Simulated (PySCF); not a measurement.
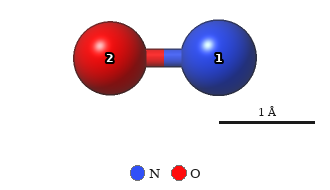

Figure 1. The structure (ball-and-stick view, seen at a tilt; atoms are numbered from 1 in the order of the input). Bond lengths as drawn: N–O 1.14 Å.

Single-point calculation of NO

System: NO, multiplicity 2, SMILES [N]=O.
Method: PBE0/def2-TZVPPD, UKS (PySCF 2.14.0).

The geometry comes from this level: PBE0-D4/def2-TZVP.

### The program's output
```
PySCF version 2.14.0

[INPUT] num. atoms = 2
[INPUT] num. electrons = 15
[INPUT] charge = 0
[INPUT] spin (= nelec alpha-beta = 2S) = 1
[INPUT] symmetry False subgroup None
[INPUT] Mole.unit = angstrom
[INPUT] Symbol           X                Y                Z      unit          X                Y                Z       unit  Magmom
[INPUT]  1 N     -0.483620000000   0.177030000000  -0.243990000000 AA   -0.913909348362   0.334538215832  -0.461074277133 Bohr   0.0
[INPUT]  2 O      0.483620000000  -0.177030000000   0.243990000000 AA    0.913909348362  -0.334538215832   0.461074277133 Bohr   0.0

nuclear repulsion = 26.0003106086879
number of shells = 27
number of NR pGTOs = 107
number of NR cGTOs = 77
basis = def2-tzvppd
ecp = {}

******** <class 'pyscf.dft.uks.UKS'> ********
method = UKS
initial guess = minao
damping factor = 0
level_shift factor = 0
DIIS = <class 'pyscf.scf.diis.CDIIS'>
diis_start_cycle = 1
diis_space = 8
diis_damp = 0
SCF conv_tol = 1e-10
SCF conv_tol_grad = None
SCF max_cycles = 50
direct_scf = True
direct_scf_tol = 1e-13
number electrons alpha = 8  beta = 7
XC library pyscf.dft.libxc version 7.0.0
    S. Lehtola, C. Steigemann, M. J.T. Oliveira, and M. A.L. Marques.,  SoftwareX 7, 1–5 (2018)
XC functionals = pbe0
radial grids:
    Treutler-Ahlrichs [JCP 102, 346 (1995); DOI:10.1063/1.469408] (M4) radial grids

becke partition: Becke, JCP 88, 2547 (1988); DOI:10.1063/1.454033
pruning grids: <function nwchem_prune>
grids dens level: 5
symmetrized grids: False
atomic radii adjust function: <function treutler_atomic_radii_adjust>
small_rho_cutoff = 0
Set gradient conv threshold to 1e-05
tot grids = 85096
init E= -130.026090791245

WARN: alpha nocc = 8  HOMO -0.118667067128408 >= LUMO -0.118667060518839

  beta  nocc = 7  HOMO = -0.455091777582254  LUMO = -0.11866706712841

WARN: HOMO -0.118667067128408 >= LUMO -0.11866706712841

cycle= 1 E= -129.765294751896  delta_E= 0.261  |g|= 0.341  |ddm|= 0.912
  alpha nocc = 8  HOMO = -0.228076725049171  LUMO = -0.0612679698624393
  beta  nocc = 7  HOMO = -0.486283528515607  LUMO = -0.100365574083562
  HOMO = -0.228076725049  LUMO = -0.100365574084  gap/eV = 3.47520
cycle= 2 E= -129.591821754886  delta_E= 0.173  |g|= 0.789  |ddm|= 0.426
  alpha nocc = 8  HOMO = -0.234249272018282  LUMO = -0.04998354495454
  beta  nocc = 7  HOMO = -0.485849804472891  LUMO = -0.0920174668173881
  HOMO = -0.234249272018  LUMO = -0.0920174668174  gap/eV = 3.87032
cycle= 3 E= -129.806421346217  delta_E= -0.215  |g|= 0.045  |ddm|=  0.3
  alpha nocc = 8  HOMO = -0.225797347873282  LUMO = -0.0351567905638373
  beta  nocc = 7  HOMO = -0.478191808168555  LUMO = -0.0789010017388421
  HOMO = -0.225797347873  LUMO = -0.0789010017388  gap/eV = 3.99725
cycle= 4 E= -129.807097565461  delta_E= -0.000676  |g|= 0.0129  |ddm|= 0.029
  alpha nocc = 8  HOMO = -0.231545074718404  LUMO = -0.0376836723382397
  beta  nocc = 7  HOMO = -0.482218093830803  LUMO = -0.0824699528501043
  HOMO = -0.231545074718  LUMO = -0.0824699528501  gap/eV = 4.05654
cycle= 5 E= -129.807166547779  delta_E= -6.9e-05  |g|= 0.00318  |ddm|= 0.00903
  alpha nocc = 8  HOMO = -0.230725790187037  LUMO = -0.0361853256300861
  beta  nocc = 7  HOMO = -0.480720945232142  LUMO = -0.0812144248954709
  HOMO = -0.230725790187  LUMO = -0.0812144248955  gap/eV = 4.06841
cycle= 6 E= -129.807172586098  delta_E= -6.04e-06  |g|= 0.000737  |ddm|= 0.0027
  alpha nocc = 8  HOMO = -0.230946944395235  LUMO = -0.0362267650562202
  beta  nocc = 7  HOMO = -0.480821884409674  LUMO = -0.0813193776584598
  HOMO = -0.230946944395  LUMO = -0.0813193776585  gap/eV = 4.07157
cycle= 7 E= -129.807173637159  delta_E= -1.05e-06  |g|= 0.000333  |ddm|= 0.00116
  alpha nocc = 8  HOMO = -0.2309316093517  LUMO = -0.0361905114418946
  beta  nocc = 7  HOMO = -0.480788584835005  LUMO = -0.0812591197476777
  HOMO = -0.230931609352  LUMO = -0.0812591197477  gap/eV = 4.07280
cycle= 8 E= -129.807173967346  delta_E= -3.3e-07  |g|= 0.000131  |ddm|= 0.000783
  alpha nocc = 8  HOMO = -0.230930424135821  LUMO = -0.0361883145452566
  beta  nocc = 7  HOMO = -0.480777080315137  LUMO = -0.0812467450629555
  HOMO = -0.230930424136  LUMO = -0.081246745063  gap/eV = 4.07310
cycle= 9 E= -129.807174018195  delta_E= -5.08e-08  |g|= 3.87e-05  |ddm|= 0.000333
  alpha nocc = 8  HOMO = -0.230932069292834  LUMO = -0.0361893624129834
  beta  nocc = 7  HOMO = -0.480778986682847  LUMO = -0.081244759903349
  HOMO = -0.230932069293  LUMO = -0.0812447599033  gap/eV = 4.07320
cycle= 10 E= -129.80717402248  delta_E= -4.28e-09  |g|= 8.86e-06  |ddm|= 0.000107
  alpha nocc = 8  HOMO = -0.230932041323811  LUMO = -0.0361893815735641
  beta  nocc = 7  HOMO = -0.480778243592133  LUMO = -0.0812435098639881
  HOMO = -0.230932041324  LUMO = -0.081243509864  gap/eV = 4.07323
cycle= 11 E= -129.807174022605  delta_E= -1.25e-10  |g|= 1.2e-06  |ddm|= 1.68e-05
  alpha nocc = 8  HOMO = -0.230932047944634  LUMO = -0.0361893998293326
  beta  nocc = 7  HOMO = -0.480778058121862  LUMO = -0.0812433119928926
  HOMO = -0.230932047945  LUMO = -0.0812433119929  gap/eV = 4.07324
cycle= 12 E= -129.807174022606  delta_E= -1.05e-12  |g|= 2.47e-07  |ddm|= 1.75e-06
  alpha nocc = 8  HOMO = -0.23093205200621  LUMO = -0.0361894185360754
  beta  nocc = 7  HOMO = -0.480778067799955  LUMO = -0.0812433154969909
  HOMO = -0.230932052006  LUMO = -0.081243315497  gap/eV = 4.07324
```

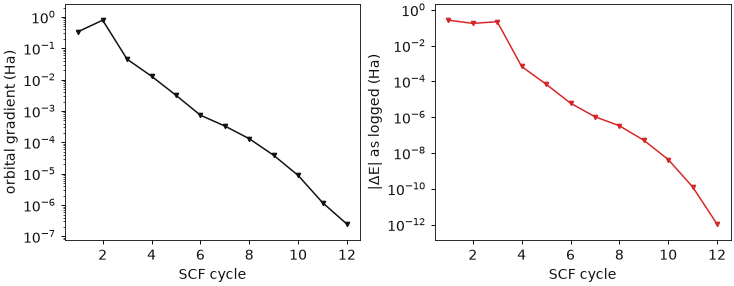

Figure 2. Convergence of the self-consistent field: orbital gradient and size of the energy change against the SCF cycle. The residual comes down, with one marked jump up, by a factor of about 2.5, at step 2.

```
Extra cycle  E= -129.807174022606  delta_E= -5.68e-14  |g|= 5.51e-07  |ddm|= 3.22e-07
converged SCF energy = -129.807174022606  <S^2> = 0.75366275  2S+1 = 2.0036594
total energy: -129.80717402 hartree
```

This output came from the following input.

### Input (calc.py)
```python
# [N]=O
from pyscf import gto, dft

mol = gto.M(
    atom='geometry.xyz',
    basis='def2-tzvppd',
    verbose=4,
    max_memory=1860,
    spin=1,
)

mf = dft.UKS(mol, xc='pbe0')
mf.conv_tol = 1e-10
mf.grids.level = 5
mf.kernel()
if not mf.converged:
    mf = mf.newton().run(mf.mo_coeff, mf.mo_occ)

e_tot = mf.e_tot
print(f'total energy: {e_tot:.8f} hartree')
```

### File geometry.xyz
```
2
NO
N     -0.483620     0.177030    -0.243990
O      0.483620    -0.177030     0.243990
```

Run as:
```bash
OMP_NUM_THREADS=1 python calc.py
```

### Summary

| quantity | value |
| --- | --- |
| outcome | converged |
| total energy | −129.807174 hartree |
| basis functions | 77 |
| ⟨S²⟩ | 0.754 |
| dipole moment | 0.14 D |
| hardware | 1 thread of Arm Neoverse V2, 24 GiB of memory available, shared host |
| wall time | 7.8 s |
| peak memory | 0.36 GiB |

### Notes

Further notes kept with the run: logged alpha LUMO and gap are faulty.
